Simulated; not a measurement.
**Geometry relaxation of C3H6O**

C3H6O, computed with RKS PBE-D4/def2-SVP.

Figures and captions count atoms from 1; the log counts them from 0 in places.

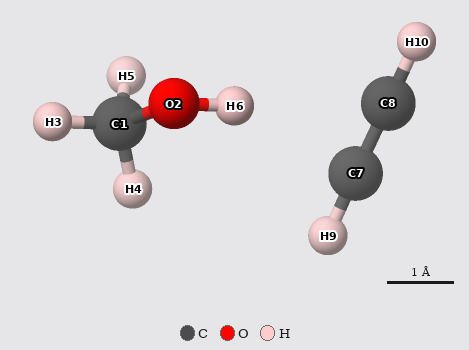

*The input geometry (ball-and-stick view, seen at a tilt; atoms are numbered from 1 in the order of the input).*

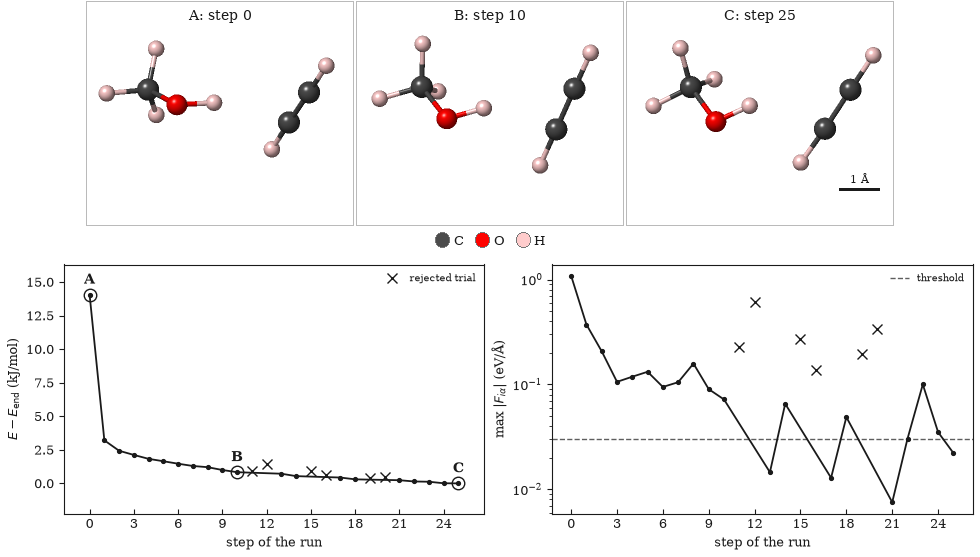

*Frames of the relaxation (ball-and-stick view, seen at a tilt) above the curves, on which the letters mark them (the first geometry is step 0 here and step 1 in the log).*

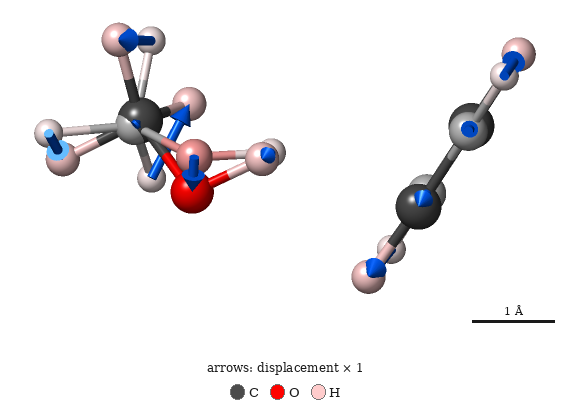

*Start (faint) and end (solid) with the displacements as blue arrows, at true length (ball-and-stick view, seen at a tilt). The two geometries are laid on each other by the best rigid fit.*

The largest move after the best rigid fit is that of H4, 1.02 Å. By element the largest moves are H 1.02 Å, O 0.50 Å, C 0.31 Å. Among the contacts that change: C7–H9 1.051 → 1.083 Å, C7–C8 1.195 → 1.221 Å, C1–H4 1.096 → 1.118 Å, C1–H3 1.089 → 1.110 Å. After 25 geometry steps the energy has fallen by 14.1 kJ/mol. Largest force component: 1.1 eV/Å at the start, 0.022 eV/Å at the end. The line search rejected the trial steps at points 11, 12, 15, 16, 19, 20 (counted from 0) and went back. (Atoms are counted from 1 in the order of the input.)

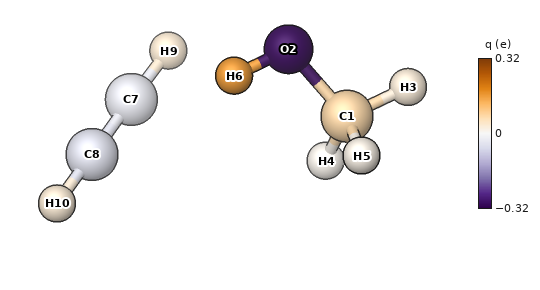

*Mulliken charges, as the colour of each atom (ball-and-stick view, seen at a tilt; atoms are numbered from 1 in the order of the input; Mulliken charges depend strongly on the basis).*

By element: C −0.05 to +0.08, O −0.31 and H +0.01 to +0.17 e.

These pictures come from the run below.

## Input
```yaml
crystal:
  periodic: [false, false, false]
  atoms:
    - {symbol: C, position_ang: [-0.244400, -0.092500, -1.714800]}
    - {symbol: O, position_ang: [0.877900, 0.389000, -1.018600]}
    - {symbol: H, position_ang: [-0.078000, 0.131500, -2.767500]}
    - {symbol: H, position_ang: [-1.167900, 0.399800, -1.390900]}
    - {symbol: H, position_ang: [-0.363300, -1.175300, -1.595900]}
    - {symbol: H, position_ang: [0.756000, 0.224300, -0.072500]}
    - {symbol: C, position_ang: [-0.393600, 0.374000, 1.944900]}
    - {symbol: C, position_ang: [0.503500, -0.314500, 2.331800]}
    - {symbol: H, position_ang: [-1.182100, 0.988500, 1.621400]}
    - {symbol: H, position_ang: [1.291800, -0.924800, 2.662200]}
basis:
  gaussian: {orbitals: def2-SVP}
hamiltonian: {xc: pbe, dispersion: d4}
relax: {f_tol: 0.03, max_steps: 250}
```

Launch command:
```bash
dft run in.yaml --threads 4 --pin off --events-out ev --progress --plain --max-ram 9574MiB
```

## Log
```
Functional definition: PBE
  name "PBE"
  cite "Perdew, Burke & Ernzerhof, Phys. Rev. Lett. 77, 3865 (1996) doi:10.1103/PhysRevLett.77.3865"
  parent pbe
  parameter kappa = 0.804
  parameter beta = 0.06672455060314922
  exchange = pbe_x(kappa = kappa, mu = beta*pi^2/3)
  correlation = pbe_c(beta = beta)
965 factors; their error is unknown
mean field evaluation 1: about -5232.7977 eV, gradient 6.3e1 eV
mean field evaluation 2: about -5224.3456 eV, gradient 9.0e1 eV
mean field evaluation 4: about -5242.3296 eV, gradient 3.9e0 eV
mean field evaluation 8: about -5242.3590 eV, gradient 2.8e-1 eV
mean field evaluation 16: about -5242.3285 eV, gradient 7.9e-5 eV
mean field -5242.32846188 eV, -192.6520175964 hartree, gradient 7.9e-5 eV, S^2 0.000000; 0 other end points of the search recorded, 0 dependent functions left out
the calculation of the forces begins
reference -5242.32849223 eV, -192.6520187114 hartree; 16, 16 occupied and 70, 70 virtual orbitals, 965 factors
relax step   1: F+E_penalty+E_count = -5242.44160211 eV  Δ(F+E_penalty+E_count) = +0.000e0 eV  max|allowed force component| = 1.084e0 eV/Å  Δτ_max = 0.0000 Å  (25 SCF iters, accepted)
these checks for a lower state are left out or cut short: starts, cluster_reference, orbital_swaps, neighbouring_geometries, increment
965 factors; their error is unknown
mean field -5242.43676385 eV, -192.6559976200 hartree, gradient 1.3e-5 eV, S^2 0.000000; 0 other end points of the search recorded, 0 dependent functions left out
[... from here on the field's lines of each further geometry are left out, up to the last ...]
relax step   2: F+E_penalty+E_count = -5242.55403446 eV  Δ(F+E_penalty+E_count) = -1.124e-1 eV  max|allowed force component| = 3.723e-1 eV/Å  Δτ_max = 0.1236 Å  (29 SCF iters, accepted)
relax step   3: F+E_penalty+E_count = -5242.56209850 eV  Δ(F+E_penalty+E_count) = -8.064e-3 eV  max|allowed force component| = 2.067e-1 eV/Å  Δτ_max = 0.0875 Å  (29 SCF iters, accepted)
relax step   4: F+E_penalty+E_count = -5242.56530789 eV  Δ(F+E_penalty+E_count) = -3.209e-3 eV  max|allowed force component| = 1.058e-1 eV/Å  Δτ_max = 0.0678 Å  (29 SCF iters, accepted)
relax step   5: F+E_penalty+E_count = -5242.56833358 eV  Δ(F+E_penalty+E_count) = -3.026e-3 eV  max|allowed force component| = 1.184e-1 eV/Å  Δτ_max = 0.1143 Å  (27 SCF iters, accepted)
relax step   6: F+E_penalty+E_count = -5242.57017764 eV  Δ(F+E_penalty+E_count) = -1.844e-3 eV  max|allowed force component| = 1.319e-1 eV/Å  Δτ_max = 0.0789 Å  (27 SCF iters, accepted)
relax step   7: F+E_penalty+E_count = -5242.57209550 eV  Δ(F+E_penalty+E_count) = -1.918e-3 eV  max|allowed force component| = 9.459e-2 eV/Å  Δτ_max = 0.0607 Å  (28 SCF iters, accepted)
relax step   8: F+E_penalty+E_count = -5242.57384049 eV  Δ(F+E_penalty+E_count) = -1.745e-3 eV  max|allowed force component| = 1.049e-1 eV/Å  Δτ_max = 0.0872 Å  (27 SCF iters, accepted)
relax step   9: F+E_penalty+E_count = -5242.57476446 eV  Δ(F+E_penalty+E_count) = -9.240e-4 eV  max|allowed force component| = 1.579e-1 eV/Å  Δτ_max = 0.0975 Å  (29 SCF iters, accepted)
relax step  10: F+E_penalty+E_count = -5242.57694464 eV  Δ(F+E_penalty+E_count) = -2.180e-3 eV  max|allowed force component| = 9.008e-2 eV/Å  Δτ_max = 0.0386 Å  (28 SCF iters, accepted)
relax step  11: F+E_penalty+E_count = -5242.57864215 eV  Δ(F+E_penalty+E_count) = -1.698e-3 eV  max|allowed force component| = 7.182e-2 eV/Å  Δτ_max = 0.0759 Å  (28 SCF iters, accepted)
relax step  12: F+E_penalty+E_count = -5242.57750791 eV  Δ(F+E_penalty+E_count) = +1.134e-3 eV  max|allowed force component| = 2.294e-1 eV/Å  Δτ_max = 0.1176 Å  (29 SCF iters, rejected (line search))
relax step  13: F+E_penalty+E_count = -5242.57237555 eV  Δ(F+E_penalty+E_count) = +6.267e-3 eV  max|allowed force component| = 6.114e-1 eV/Å  Δτ_max = 0.0588 Å  (28 SCF iters, rejected (line search))
relax step  14: F+E_penalty+E_count = -5242.57981305 eV  Δ(F+E_penalty+E_count) = -1.171e-3 eV  max|allowed force component| = 1.455e-2 eV/Å  Δτ_max = 0.0287 Å  (29 SCF iters, accepted)
relax step  15: F+E_penalty+E_count = -5242.58167654 eV  Δ(F+E_penalty+E_count) = -1.863e-3 eV  max|allowed force component| = 6.533e-2 eV/Å  Δτ_max = 0.0912 Å  (28 SCF iters, accepted)
relax step  16: F+E_penalty+E_count = -5242.57784781 eV  Δ(F+E_penalty+E_count) = +3.829e-3 eV  max|allowed force component| = 2.687e-1 eV/Å  Δτ_max = 0.1255 Å  (28 SCF iters, rejected (line search))
relax step  17: F+E_penalty+E_count = -5242.58067151 eV  Δ(F+E_penalty+E_count) = +1.005e-3 eV  max|allowed force component| = 1.359e-1 eV/Å  Δτ_max = 0.0627 Å  (29 SCF iters, rejected (line search))
relax step  18: F+E_penalty+E_count = -5242.58276550 eV  Δ(F+E_penalty+E_count) = -1.089e-3 eV  max|allowed force component| = 1.287e-2 eV/Å  Δτ_max = 0.0306 Å  (30 SCF iters, accepted)
relax step  19: F+E_penalty+E_count = -5242.58415492 eV  Δ(F+E_penalty+E_count) = -1.389e-3 eV  max|allowed force component| = 4.877e-2 eV/Å  Δτ_max = 0.0734 Å  (28 SCF iters, accepted)
relax step  20: F+E_penalty+E_count = -5242.58285911 eV  Δ(F+E_penalty+E_count) = +1.296e-3 eV  max|allowed force component| = 1.946e-1 eV/Å  Δτ_max = 0.1107 Å  (28 SCF iters, rejected (line search))
relax step  21: F+E_penalty+E_count = -5242.58237182 eV  Δ(F+E_penalty+E_count) = +1.783e-3 eV  max|allowed force component| = 3.364e-1 eV/Å  Δτ_max = 0.0553 Å  (28 SCF iters, rejected (line search))
relax step  22: F+E_penalty+E_count = -5242.58482859 eV  Δ(F+E_penalty+E_count) = -6.737e-4 eV  max|allowed force component| = 7.526e-3 eV/Å  Δτ_max = 0.0268 Å  (29 SCF iters, accepted)
relax step  23: F+E_penalty+E_count = -5242.58579654 eV  Δ(F+E_penalty+E_count) = -9.679e-4 eV  max|allowed force component| = 3.037e-2 eV/Å  Δτ_max = 0.0548 Å  (28 SCF iters, accepted)
relax step  24: F+E_penalty+E_count = -5242.58600298 eV  Δ(F+E_penalty+E_count) = -2.064e-4 eV  max|allowed force component| = 1.000e-1 eV/Å  Δτ_max = 0.0823 Å  (28 SCF iters, accepted)
relax step  25: F+E_penalty+E_count = -5242.58718209 eV  Δ(F+E_penalty+E_count) = -1.179e-3 eV  max|allowed force component| = 3.506e-2 eV/Å  Δτ_max = 0.0181 Å  (30 SCF iters, accepted)
the calculation of the forces begins
reference -5242.47124633 eV, -192.6572648282 hartree; 16, 16 occupied and 70, 70 virtual orbitals, 965 factors
relax step  26: F+E_penalty+E_count = -5242.58727965 eV  Δ(F+E_penalty+E_count) = -9.757e-5 eV  max|allowed force component| = 2.218e-2 eV/Å  Δτ_max = 0.0164 Å  (30 SCF iters, accepted)
965 factors; their error is unknown
mean field evaluation 192: about -5242.5022 eV, gradient 1.2e-1 eV
mean field -5242.47121553 eV, -192.6572636960 hartree, gradient 8.4e-6 eV, S^2 0.000000; 1 other end points of the search recorded, 0 dependent functions left out
the calculation of the forces begins
reference -5242.47124633 eV, -192.6572648282 hartree; 16, 16 occupied and 70, 70 virtual orbitals, 965 factors
Total energy: -5242.58731046 eV, -192.6615301061 hartree
Atom 0 at    -0.220523    -0.149544    -1.657329 Å, force    -0.013659     0.000888     0.008684 eV/Å
Atom 1 at     0.575648     0.792086    -0.967854 Å, force     0.004720    -0.012149    -0.004888 eV/Å
Atom 2 at    -0.663258     0.362340    -2.537060 Å, force     0.007887    -0.010587     0.018657 eV/Å
Atom 3 at    -1.064177    -0.548431    -1.041554 Å, force     0.015509     0.001400    -0.015824 eV/Å
Atom 4 at     0.358462    -1.025236    -2.042277 Å, force    -0.006860     0.019797     0.007425 eV/Å
Atom 5 at     0.918364     0.348852    -0.167537 Å, force    -0.005081     0.003378    -0.018122 eV/Å
Atom 6 at    -0.219706     0.553791     1.848325 Å, force     0.006486    -0.022183    -0.001588 eV/Å
Atom 7 at     0.259097    -0.438002     2.376328 Å, force     0.000794    -0.001995    -0.019569 eV/Å
Atom 8 at    -0.620022     1.421149     1.338998 Å, force    -0.001494     0.007680     0.010108 eV/Å
Atom 9 at     0.676015    -1.317004     2.850059 Å, force    -0.008300     0.013771     0.015116 eV/Å
Dipole moment:    -0.045553    -0.286989     0.147847 e Å
```

## Trajectory as extended XYZ (Å, eV, eV/Å), 10 of the 26 frames kept, from step=1 to step=26
```
10
Properties=species:S:1:pos:R:3:forces:R:3 step=1 energy=-5242.44160
C    -0.2444   -0.0925   -1.7148    0.7260   0.2260   0.6858
O     0.8779    0.3890   -1.0186    0.4630   0.3055  -0.2804
H    -0.0780    0.1315   -2.7675   -0.0557   0.0653  -0.6829
H    -1.1679    0.3998   -1.3909   -0.7417   0.2244   0.0395
H    -0.3633   -1.1753   -1.5959   -0.2580  -0.7016  -0.0841
H     0.7560    0.2243   -0.0725   -0.1314  -0.1270   0.3682
C    -0.3936    0.3740    1.9449   -1.0842   0.8628  -0.4722
C     0.5035   -0.3145    2.3318    1.0723  -0.8527   0.4049
H    -1.1821    0.9885    1.6214   -0.9837   0.7613  -0.4093
H     1.2918   -0.9248    2.6622    0.9934  -0.7638   0.4304
10
Properties=species:S:1:pos:R:3:forces:R:3 step=4 energy=-5242.56531
C    -0.2124   -0.1156   -1.6429    0.0454   0.0393   0.0435
O     0.8622    0.5096   -0.9759   -0.1058  -0.0507  -0.0563
H    -0.1193    0.1133   -2.7258   -0.0023  -0.0153   0.0312
H    -1.2216    0.2528   -1.3206    0.0600  -0.0255  -0.0066
H    -0.2237   -1.2314   -1.5412    0.0111   0.0557   0.0005
H     0.7684    0.3108   -0.0232   -0.0031  -0.0051  -0.0157
C    -0.3927    0.4428    1.8918    0.0692  -0.0472   0.0675
C     0.4654   -0.3646    2.2188   -0.0740   0.0488  -0.0575
H    -1.1538    1.1643    1.6146    0.0651  -0.0587   0.0110
H     1.2274   -1.0819    2.5045   -0.0655   0.0586  -0.0177
10
Properties=species:S:1:pos:R:3:forces:R:3 step=7 energy=-5242.57210
C    -0.1963   -0.1488   -1.6269   -0.0335  -0.0320   0.0266
O     0.7791    0.6366   -0.9804   -0.0541  -0.0567   0.0286
H    -0.1863    0.1162   -2.7050   -0.0081  -0.0134   0.0154
H    -1.2402    0.0297   -1.2547    0.0911  -0.0184  -0.0282
H    -0.0091   -1.2527   -1.5563   -0.0102   0.0946  -0.0138
H     0.7629    0.3880   -0.0345    0.0141   0.0249  -0.0288
C    -0.3564    0.5183    1.9058    0.0536  -0.0697   0.0489
C     0.4005   -0.4044    2.1703   -0.0534   0.0696  -0.0414
H    -1.0264    1.3384    1.6761    0.0346  -0.0326  -0.0035
H     1.0722   -1.2214    2.4056   -0.0341   0.0337  -0.0038
10
Properties=species:S:1:pos:R:3:forces:R:3 step=9 energy=-5242.57476
C    -0.1954   -0.1628   -1.6299   -0.0701  -0.0669  -0.0313
O     0.7097    0.6939   -0.9715   -0.0305  -0.0991   0.1312
H    -0.2746    0.1775   -2.6862   -0.0143  -0.0485   0.0838
H    -1.2328   -0.1448   -1.1964    0.1554  -0.0042  -0.0607
H     0.1322   -1.2379   -1.6525   -0.0433   0.1580  -0.0068
H     0.7723    0.3831   -0.0439    0.0011   0.0638  -0.1178
C    -0.3195    0.5596    1.9054    0.0225  -0.0449   0.0341
C     0.3623   -0.4155    2.1839   -0.0228   0.0425  -0.0268
H    -0.9206    1.4261    1.6569    0.0301  -0.0317  -0.0049
H     0.9661   -1.2794    2.4344   -0.0282   0.0311  -0.0008
10
Properties=species:S:1:pos:R:3:forces:R:3 step=12 energy=-5242.57751 accepted=F
C    -0.2054   -0.1588   -1.6353   -0.1060  -0.1104  -0.1013
O     0.6476    0.7413   -0.9631    0.0204  -0.1169   0.1670
H    -0.4472    0.2844   -2.6315    0.0300  -0.1131   0.1999
H    -1.1807   -0.3360   -1.0994    0.2171   0.0176  -0.1339
H     0.2632   -1.1663   -1.8238   -0.1298   0.2294   0.0286
H     0.8374    0.3507   -0.0830   -0.0333   0.0968  -0.1653
C    -0.2776    0.5692    1.8667    0.0711  -0.1388   0.0784
C     0.3180   -0.4279    2.2526   -0.0751   0.1403  -0.0676
H    -0.7983    1.4542    1.5160    0.0583  -0.0831   0.0174
H     0.8430   -1.3107    2.6010   -0.0527   0.0783  -0.0232
10
Properties=species:S:1:pos:R:3:forces:R:3 step=15 energy=-5242.58168
C    -0.2062   -0.1578   -1.6382   -0.0301  -0.0335  -0.0230
O     0.6475    0.7406   -0.9661    0.0086   0.0014   0.0249
H    -0.4452    0.2803   -2.6316    0.0032  -0.0354   0.0616
H    -1.1772   -0.3313   -1.1066    0.0576  -0.0024  -0.0444
H     0.2560   -1.1618   -1.8234   -0.0381   0.0653   0.0037
H     0.8257    0.3629   -0.0822    0.0021   0.0019  -0.0255
C    -0.2742    0.5629    1.8686   -0.0026  -0.0034   0.0092
C     0.3207   -0.4300    2.2589   -0.0042   0.0113  -0.0105
H    -0.7901    1.4437    1.5059    0.0198  -0.0265   0.0075
H     0.8428   -1.3094    2.6147   -0.0164   0.0215  -0.0034
10
Properties=species:S:1:pos:R:3:forces:R:3 step=18 energy=-5242.58277
C    -0.2079   -0.1564   -1.6395   -0.0062  -0.0025  -0.0012
O     0.6382    0.7487   -0.9659   -0.0002  -0.0085   0.0129
H    -0.4688    0.2887   -2.6216   -0.0038   0.0055  -0.0028
H    -1.1669   -0.3564   -1.1005    0.0028  -0.0017   0.0047
H     0.2684   -1.1467   -1.8452    0.0066  -0.0003  -0.0048
H     0.8407    0.3574   -0.0936    0.0016   0.0067  -0.0091
C    -0.2698    0.5629    1.8674    0.0018  -0.0014   0.0000
C     0.3143   -0.4312    2.2698   -0.0027   0.0030  -0.0007
H    -0.7730    1.4438    1.4900    0.0041  -0.0026  -0.0014
H     0.8248   -1.3109    2.6394   -0.0039   0.0018   0.0024
10
Properties=species:S:1:pos:R:3:forces:R:3 step=20 energy=-5242.58286 accepted=F
C    -0.2190   -0.1495   -1.6475   -0.0880  -0.0773  -0.0758
O     0.5865    0.7875   -0.9630    0.0591  -0.1686   0.1946
H    -0.6034    0.3476   -2.5679    0.0408  -0.0986   0.1282
H    -1.1088   -0.4930   -1.0515    0.1651   0.0572  -0.1112
H     0.3435   -1.0665   -1.9727   -0.1094   0.1521   0.0374
H     0.9009    0.3445   -0.1450   -0.0661   0.1393  -0.1824
C    -0.2354    0.5556    1.8457    0.0754  -0.1172   0.0463
C     0.2798   -0.4408    2.3349   -0.0789   0.1230  -0.0359
H    -0.6657    1.4344    1.3756    0.0414  -0.0919   0.0478
H     0.7216   -1.3199    2.7914   -0.0393   0.0820  -0.0489
10
Properties=species:S:1:pos:R:3:forces:R:3 step=23 energy=-5242.58580
C    -0.2152   -0.1521   -1.6462   -0.0140  -0.0135  -0.0073
O     0.6042    0.7735   -0.9649    0.0058   0.0076  -0.0082
H    -0.5869    0.3404   -2.5695    0.0071  -0.0169   0.0304
H    -1.1086   -0.4716   -1.0538    0.0212   0.0000  -0.0211
H     0.3258   -1.0789   -1.9625   -0.0160   0.0296   0.0072
H     0.8889    0.3493   -0.1323   -0.0016  -0.0066  -0.0074
C    -0.2421    0.5571    1.8467    0.0051  -0.0081   0.0071
C     0.2827   -0.4369    2.3246   -0.0081   0.0087  -0.0006
H    -0.6872    1.4345    1.3946    0.0060  -0.0091   0.0027
H     0.7381   -1.3152    2.7633   -0.0055   0.0083  -0.0028
10
Properties=species:S:1:pos:R:3:forces:R:3 step=26 energy=-5242.58728
C    -0.2205   -0.1495   -1.6573   -0.0137   0.0009   0.0087
O     0.5756    0.7921   -0.9679    0.0047  -0.0121  -0.0049
H    -0.6633    0.3623   -2.5371    0.0079  -0.0106   0.0187
H    -1.0642   -0.5484   -1.0416    0.0155   0.0014  -0.0158
H     0.3585   -1.0252   -2.0423   -0.0069   0.0198   0.0074
H     0.9184    0.3489   -0.1675   -0.0051   0.0034  -0.0181
C    -0.2197    0.5538    1.8483    0.0065  -0.0222  -0.0016
C     0.2591   -0.4380    2.3763    0.0008  -0.0020  -0.0196
H    -0.6200    1.4211    1.3390   -0.0015   0.0077   0.0101
H     0.6760   -1.3170    2.8501   -0.0083   0.0138   0.0151
```

## Results in brief

```csv
quantity,value
outcome,converged
total energy,−5242.5873 eV
mean-field energy,−5242.4712 eV
dispersion energy,−0.1161 eV
SCF solution under orbital rotations,stable
largest force (length of the vector) at the end,0.023 eV/Å
dipole moment,1.57 D
hardware,"4 threads of Arm Neoverse V1, 23 GiB of memory available, shared host"
wall time,18 s (CPU time 61 s)
peak memory,0.12 GiB
```
